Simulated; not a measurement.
Structure data:

```
Cs Rb Al F
1.0
     9.29193    0.00000    0.00000
     0.00000    9.29193    0.00000
     0.00000    0.00000    9.29193
Cs Rb Al F
4 8 4 24
Direct
  0.50000 0.00000 0.00000
  0.50000 0.50000 0.50000
  0.00000 0.00000 0.50000
  0.00000 0.50000 0.00000
  0.25000 0.25000 0.75000
  0.25000 0.75000 0.75000
  0.25000 0.75000 0.25000
  0.25000 0.25000 0.25000
  0.75000 0.25000 0.25000
  0.75000 0.75000 0.25000
  0.75000 0.75000 0.75000
  0.75000 0.25000 0.75000
  0.00000 0.00000 0.00000
  0.00000 0.50000 0.50000
  0.50000 0.00000 0.50000
  0.50000 0.50000 0.00000
  0.19813 0.00000 0.00000
  0.50000 0.00000 0.69813
  0.80187 0.00000 0.00000
  0.50000 0.69813 0.00000
  0.50000 0.30187 0.00000
  0.00000 0.00000 0.80187
  0.19813 0.50000 0.50000
  0.50000 0.50000 0.19813
  0.80187 0.50000 0.50000
  0.50000 0.19813 0.50000
  0.50000 0.80187 0.50000
  0.00000 0.50000 0.30187
  0.69813 0.00000 0.50000
  0.00000 0.00000 0.19813
  0.30187 0.00000 0.50000
  0.00000 0.69813 0.50000
  0.00000 0.30187 0.50000
  0.50000 0.00000 0.30187
  0.69813 0.50000 0.00000
  0.00000 0.50000 0.69813
  0.30187 0.50000 0.00000
  0.00000 0.19813 0.00000
  0.00000 0.80187 0.00000
  0.50000 0.50000 0.80187
```

**Summarise the structure in words.**

It has the composition CsRb2AlF6. It is face-centred cubic, space group Fm-3m (No. 225). It belongs to the family called double perovskite (elpasolite, K₂NaAlF₆ type). It has 40 atoms to the cell (4 Cs, 8 Rb, 4 Al, 24 F). The polyhedra are AlF6 octahedra; they share no atoms with one another. Cs is coordinated by six F in an octahedral arrangement at 2.80 Å. The Rb atoms are each bonded to twelve F at 3.32 Å. The Al atoms are each bonded to six F in an octahedral arrangement at 1.84 Å. Each F atom is coordinated by four Rb, one Cs and one Al in a distorted octahedral arrangement (3.32 Å to Rb, 2.80 Å to Cs, 1.84 Å to Al). With all bonds counted the structure is a three-dimensional framework. Leaving out the bonds to Cs and Rb, what remains is separate AlF6 groups.

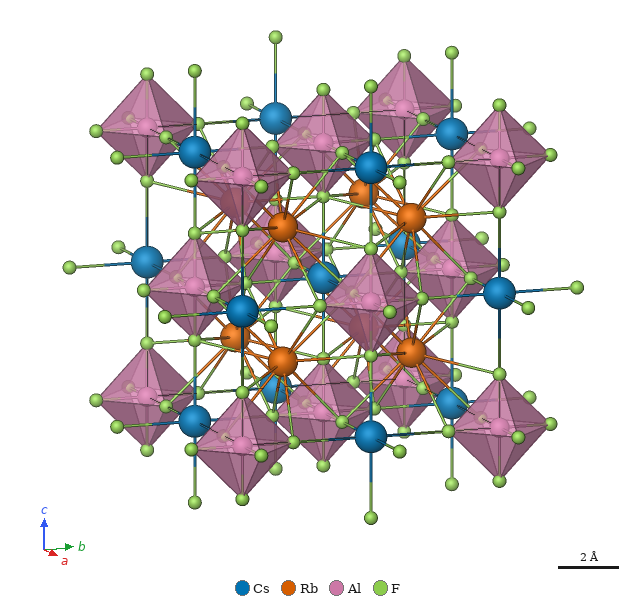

Shown here is a polyhedral view of the crystal, taken slightly off an axis. The lines enclose the conventional unit cell; boundary atoms appear with their images. Some atoms of the next cells are drawn as well. Colours: caesium blue, rubidium orange, aluminium pink, fluorine green.

Provenance: a structure listed in the Materials Project. Earlier steps of the study may have refined or changed the cell and positions. It was set up as input for a calculation with the program.

Timing: the LDA single point behind this (10 atoms in its input) was stopped at its time limit after 40 s of wall time on 2 threads (processor not recorded). Launch command: `dft run input.yaml --threads 2 --pin off --max-ram 2662MiB --backend cpu --events-out ev --progress --plain --runs-dir out`. The program was a development build.
